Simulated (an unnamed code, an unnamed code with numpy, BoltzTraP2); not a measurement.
# Band extrema and thermoelectric coefficients of Ga2O3, part 3 of 3

Aim: where do the bands of Ga2O3 have their extrema, how heavy are electrons and holes, and what Seebeck coefficient follows?

unnamed code; DFT LDA, scalar-relativistic, plane waves, PAW.

So far, gap (eV): step 7 (curvature at the band edges) 2.32.

### 9. The same bands in BoltzTraP2 (continued)

Resolved: 1.6 or more steps of the interpolation mesh to the thermal or Fermi wavevector, and some 400 points in the thermal shell; interpolated between the rows of .condtens and .halltens to the stated doping. Transport, by row, the first 40 of 48 rows:

| T (K) | doping (cm^-3, + holes) | mu - E_VBM (eV) | S x (uV/K) | S y (uV/K) | S z (uV/K) | sigma/tau x (1/(Ω m s)) | sigma/tau y (1/(Ω m s)) | sigma/tau z (1/(Ω m s)) | kappa_e/tau x (W/(m K s)) | kappa_e/tau y (W/(m K s)) | kappa_e/tau z (W/(m K s)) | R_H xyz, B along z (cm³/C) | resolved by the mesh |
| --- | --- | --- | --- | --- | --- | --- | --- | --- | --- | --- | --- | --- | --- |
| 200 | -1.00e21 | 3.393 | 0 | -1 | 5.9 | 6.30e19 | 6.24e19 | 6.36e19 | 3.13e14 | 2.77e14 | 2.95e14 | -0.00626 | no |
| 200 | -3.00e20 | 2.896 | 0.2 | -26.2 | -22.8 | 2.18e19 | 2.42e19 | 2.47e19 | 1.31e14 | 9.64e13 | 1.07e14 | -0.0207 | no |
| 200 | -1.00e20 | 2.622 | 9.7 | 35.4 | 25.2 | 1.10e19 | 8.28e18 | 1.11e19 | 3.30e13 | 3.82e13 | 4.16e13 | -0.0712 | no |
| 200 | -3.00e19 | 2.467 | -27.2 | -20.8 | 7.4 | 2.87e18 | 2.45e18 | 2.94e18 | 1.46e13 | 1.52e13 | 1.46e13 | -0.273 | no |
| 200 | -1.00e19 | 2.396 | -94.1 | -70.6 | -93.2 | 1.12e18 | 1.35e18 | 1.67e18 | 5.01e12 | 5.10e12 | 4.80e12 | -0.527 | no |
| 200 | -1.00e18 | 2.322 | -242.2 | -353.4 | -392.6 | 1.18e17 | 8.19e16 | 7.15e16 | 5.07e11 | 1.35e11 | 1.39e11 | -9.19 | no |
| 200 | 1.00e18 | 0.0973 | 712.5 | 697.9 | 756.5 | 8.98e15 | 4.59e15 | 1.14e16 | 3.16e10 | 1.76e10 | 3.69e10 | 6.11 | yes |
| 200 | 1.00e19 | 0.0574 | 514.4 | 500.1 | 558.2 | 8.98e16 | 4.58e16 | 1.14e17 | 3.17e11 | 1.76e11 | 3.71e11 | 0.611 | yes |
| 200 | 3.00e19 | 0.0381 | 420.3 | 406.6 | 463.5 | 2.69e17 | 1.37e17 | 3.45e17 | 9.52e11 | 5.27e11 | 1.11e12 | 0.204 | yes |
| 200 | 1.00e20 | 0.0161 | 318.4 | 306.7 | 359.7 | 8.96e17 | 4.48e17 | 1.18e18 | 3.18e12 | 1.74e12 | 3.71e12 | 0.0615 | yes |
| 200 | 3.00e20 | -0.0063 | 229.1 | 221.8 | 264 | 2.67e18 | 1.29e18 | 3.76e18 | 9.56e12 | 5.09e12 | 1.12e13 | 0.0208 | yes |
| 200 | 1.00e21 | -0.0372 | 141.5 | 142.6 | 152.2 | 8.53e18 | 3.92e18 | 1.41e19 | 3.14e13 | 1.56e13 | 4.09e13 | 0.00661 | yes |
| 400 | -1.00e21 | 3.394 | -9.2 | -0.7 | 0.4 | 6.28e19 | 6.04e19 | 6.22e19 | 5.98e14 | 6.17e14 | 6.07e14 | -0.00651 | no |
| 400 | -3.00e20 | 2.893 | -24.2 | -35.3 | -24.2 | 2.41e19 | 2.29e19 | 2.37e19 | 2.45e14 | 2.35e14 | 2.37e14 | -0.0218 | no |
| 400 | -1.00e20 | 2.624 | -41.8 | -30.4 | -23 | 9.48e18 | 8.56e18 | 1.00e19 | 8.64e13 | 9.63e13 | 9.41e13 | -0.068 | no |
| 400 | -3.00e19 | 2.463 | -92.9 | -97.2 | -83.2 | 3.00e18 | 2.88e18 | 3.15e18 | 2.77e13 | 2.96e13 | 3.49e13 | -0.226 | no |
| 400 | -1.00e19 | 2.381 | -158.8 | -147.7 | -148.6 | 1.08e18 | 1.15e18 | 1.34e18 | 8.59e12 | 8.82e12 | 8.61e12 | -0.603 | no |
| 400 | -1.00e18 | 2.279 | -337.4 | -353.3 | -366.8 | 1.14e17 | 1.12e17 | 1.21e17 | 8.67e11 | 6.46e11 | 6.00e11 | -6.37 | no |
| 400 | 1.00e18 | 0.2378 | 797.3 | 797.5 | 808.3 | 7.48e15 | 3.55e15 | 1.16e16 | 3.96e10 | 2.06e10 | 5.49e10 | 7.34 | yes |
| 400 | 1.00e19 | 0.1584 | 599 | 599.3 | 609.9 | 7.48e16 | 3.55e16 | 1.16e17 | 3.97e11 | 2.07e11 | 5.51e11 | 0.734 | yes |
| 400 | 3.00e19 | 0.1203 | 504.5 | 504.9 | 515.2 | 2.24e17 | 1.06e17 | 3.47e17 | 1.19e12 | 6.20e11 | 1.65e12 | 0.245 | yes |
| 400 | 1.00e20 | 0.0781 | 401.2 | 401.9 | 411.4 | 7.44e17 | 3.52e17 | 1.16e18 | 3.96e12 | 2.06e12 | 5.53e12 | 0.0738 | yes |
| 400 | 3.00e20 | 0.0383 | 308 | 309.3 | 316.4 | 2.20e18 | 1.04e18 | 3.46e18 | 1.18e13 | 6.09e12 | 1.67e13 | 0.0249 | yes |
| 400 | 1.00e21 | -0.0097 | 208.6 | 211.5 | 212.5 | 7.05e18 | 3.30e18 | 1.13e19 | 3.83e13 | 1.95e13 | 5.70e13 | 0.00779 | yes |
| 600 | -1.00e21 | 3.393 | -18.4 | -13 | -12.8 | 6.23e19 | 6.13e19 | 6.22e19 | 9.02e14 | 9.42e14 | 9.28e14 | -0.0064 | yes |
| 600 | -3.00e20 | 2.888 | -38.5 | -43 | -35.7 | 2.43e19 | 2.34e19 | 2.38e19 | 3.48e14 | 3.51e14 | 3.53e14 | -0.0213 | no |
| 600 | -1.00e20 | 2.619 | -69.8 | -67.8 | -60.4 | 9.32e18 | 8.95e18 | 9.84e18 | 1.26e14 | 1.33e14 | 1.36e14 | -0.0644 | no |
| 600 | -3.00e19 | 2.451 | -132.5 | -133 | -127.9 | 3.00e18 | 2.99e18 | 3.27e18 | 3.84e13 | 3.84e13 | 4.37e13 | -0.213 | no |
| 600 | -1.00e19 | 2.357 | -207.2 | -202.8 | -199.4 | 1.05e18 | 1.07e18 | 1.21e18 | 1.24e13 | 1.27e13 | 1.35e13 | -0.626 | no |
| 600 | -1.00e18 | 2.219 | -394.6 | -396.3 | -398.5 | 1.08e17 | 1.09e17 | 1.21e17 | 1.23e12 | 1.15e12 | 1.16e12 | -6.29 | no |
| 600 | 1.00e18 | 0.3907 | 831.5 | 838.7 | 835.1 | 6.46e15 | 3.08e15 | 1.03e16 | 4.00e10 | 2.36e10 | 6.01e10 | 8.38 | yes |
| 600 | 1.00e19 | 0.2715 | 633.2 | 640.4 | 636.7 | 6.46e16 | 3.08e16 | 1.03e17 | 4.03e11 | 2.38e11 | 6.04e11 | 0.838 | yes |
| 600 | 3.00e19 | 0.2146 | 538.6 | 545.9 | 542 | 1.94e17 | 9.23e16 | 3.08e17 | 1.21e12 | 7.14e11 | 1.81e12 | 0.28 | yes |
| 600 | 1.00e20 | 0.1517 | 434.9 | 442.3 | 438.2 | 6.44e17 | 3.07e17 | 1.03e18 | 4.03e12 | 2.38e12 | 6.05e12 | 0.0841 | yes |
| 600 | 3.00e20 | 0.0932 | 340.5 | 348.3 | 343.3 | 1.92e18 | 9.12e17 | 3.06e18 | 1.20e13 | 7.13e12 | 1.82e13 | 0.0283 | yes |
| 600 | 1.00e21 | 0.0251 | 237.5 | 246.3 | 238.9 | 6.19e18 | 2.95e18 | 9.96e18 | 3.97e13 | 2.36e13 | 6.10e13 | 0.00873 | yes |
| 800 | -1.00e21 | 3.39 | -25.8 | -24.2 | -25.5 | 6.21e19 | 6.20e19 | 6.24e19 | 1.20e15 | 1.23e15 | 1.24e15 | -0.00631 | yes |
| 800 | -3.00e20 | 2.882 | -51.5 | -53.3 | -48.5 | 2.42e19 | 2.36e19 | 2.39e19 | 4.49e14 | 4.49e14 | 4.55e14 | -0.021 | no |
| 800 | -1.00e20 | 2.61 | -92.5 | -92 | -86 | 9.19e18 | 9.01e18 | 9.67e18 | 1.61e14 | 1.63e14 | 1.69e14 | -0.0632 | no |
| 800 | -3.00e19 | 2.433 | -164 | -162.5 | -158.6 | 2.96e18 | 2.96e18 | 3.23e18 | 4.82e13 | 4.80e13 | 5.20e13 | -0.211 | no |

Where its mesh resolves the carriers it lies within 6 µV/K of the own sums, in the mean over directions.

### 10. Transport again, with the gap or the interpolation changed

A gap that is too small overstates the minority carriers when hot, so the conduction bands are shifted up rigidly.

This step: DFT LDA, scalar-relativistic, plane waves, PAW (unnamed code with numpy post-processing).

This step gave:

| Quantity | Value |
| --- | --- |
| gap used | 4.61 eV |

Mean of the diagonal. The Seebeck coefficient by n-type doping:

| n-type doping (cm^-3) | 300 K (μV/K) | 600 K (μV/K) | 900 K (μV/K) |
| --- | --- | --- | --- |
| 1.0e17 | - | -593 | -649 |
| 1.0e18 | - | -395 | -451 |
| 3.0e18 | - | -303 | -358 |
| 1.0e19 | - | -206 | -258 |
| 3.0e19 | - | -130 | -175 |
| 1.0e20 | -35.3 | -69.6 | -101 |
| 3.0e20 | -18.5 | -38 | -56.8 |
| 1.0e21 | -7.1 | -20.5 | - |

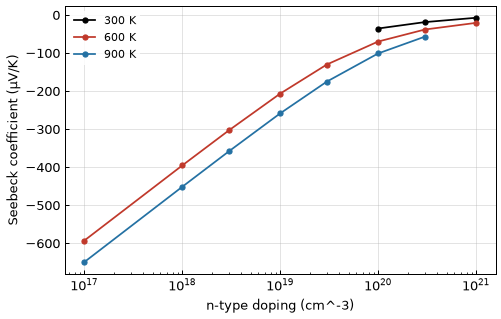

Seebeck coefficient, plotted against n-type doping.

Mean of the diagonal. The Seebeck coefficient by p-type doping:

| p-type doping (cm^-3) | 300 K (μV/K) | 600 K (μV/K) | 900 K (μV/K) |
| --- | --- | --- | --- |
| 1.0e17 | 969 | 1034 | 1061 |
| 1.0e18 | 770 | 836 | 863 |
| 3.0e18 | 676 | 741 | 768 |
| 1.0e19 | 572 | 637 | 664 |
| 3.0e19 | 478 | 542 | 570 |
| 1.0e20 | 375 | 439 | 466 |
| 3.0e20 | 282 | 344 | 371 |
| 1.0e21 | 186 | 241 | 267 |

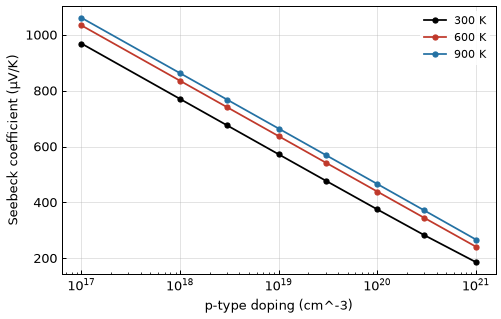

Seebeck coefficient against p-type doping.

Settings: bands on 10×10×6 points, 947 star functions (5 a point), sums on 70×70×33; conduction bands shifted by 2.29 eV, to a gap of 4.61 eV (a typed value near the measured gaps).

For p-type 1e18 cm⁻³ at 900 K the Seebeck coefficient goes from 863 to 863 µV/K.

### 11. Outcome

```
gap                                                      : 2.325 eV, indirect
valence-band maximum                                     : k = (-0.55, -0.45, 0.5)
conduction-band minimum                                  : Γ
electron masses (mₑ)                                     : 0.229, 0.239, 0.25
hole masses (mₑ)                                         : 3.32, 3.69, 5.17
hole valleys                                             : 2
Seebeck coefficient at 300 K, p-type 1e19 cm⁻³ (x, y, z) : 567, 564, 585 µV/K
```

In words: Ga2O3 has an indirect gap of 2.32 eV at this level, from k = (-0.55, -0.45, 0.5) to Γ, with conductivity masses of 0.24 mₑ (from the curvature) for electrons and 3.9 mₑ for holes. The conduction valley is nearly isotropic. At 1e20 cm⁻³ and 300 K the power factor over τ is larger for holes, by a factor of 9.6; equal relaxation times are assumed, which favours heavy bands. BoltzTraP2 and the finer own interpolation differ by 0 µV/K in the median over 7 shared points, 6 at most. Between 1e17 and 1e18 cm⁻³ the Seebeck coefficient of holes falls by 198 µV/K, the (k/e) ln 10 = 198 µV/K a decade of a non-degenerate gas. At 300 K and 1e18 cm⁻³ the holes give a Lorenz number of 1.50e-8 V²/K², against 1.86e-8 for one parabolic band: bands that are flat along one direction or narrow against kT pull it down (1.49e-8 in two dimensions). Semilocal functionals usually give gaps that are too small, and light masses that are too light along with them. Spin–orbit coupling is left out, which can shift and split bands of the heavier elements. The cell is held at the given size, where this functional leaves a pressure of -3.8 GPa; gaps, masses and elastic constants belong to that cell. Heavy hole masses rest on level differences of a few meV, which the changing plane-wave count disturbs at this cutoff; they can be off by a quarter.

Calculation against experiment:

```
                                       quantity  measured              LDA
                      band gap (least gap) (eV)      4.52  2.32 (-2.20 eV)
effective mass (band mass at the minimum) (m_e)      0.28   0.24 (-14.6 %)
```

Measured values from arxiv:1511.02601 (2015) and arxiv:1908.09569 (2019).

Verdict: The band gap is off by -2.20 eV: a clear miss. Local and semilocal functionals usually give gaps below the measured ones. An optical gap can lie under the band gap by the exciton's binding. Zero-point and thermal motion shift the measured gap. The effective mass is off by -14.6 %: fair agreement.

Measured cost of this study's runs, whether or not they are used above (LDA, Ga2O3, 10 atoms, dense mesh 10×10×6), all on 4 threads of Intel Xeon at 2.50GHz (Skylake/Cascade Lake), shared host:

| program | run | k-mesh | cutoff | wall time |
| --- | --- | --- | --- | --- |
| unnamed code | SCF, dense-mesh levels and bands, from a saved state | 10×10×6 | 420 eV | 44 s |
| BoltzTraP2 | BoltzTraP2 interpolation and integration | – | – | 13 s |

Each time is that of one step. Some steps read the files of earlier runs, which need not all be listed here.

[Launcher and loader lines and one remark on files are left out of these logs.]

[Logs are printed without paths, hosts, clocks, repeated set-up lines and the standing remarks that a program may print on its own settings, such as how far it seeks lower states.]

[Hosts, paths, dates, database ids (printed as entryN), source tags and the programs' standing remarks are cut or masked in the printed files.]
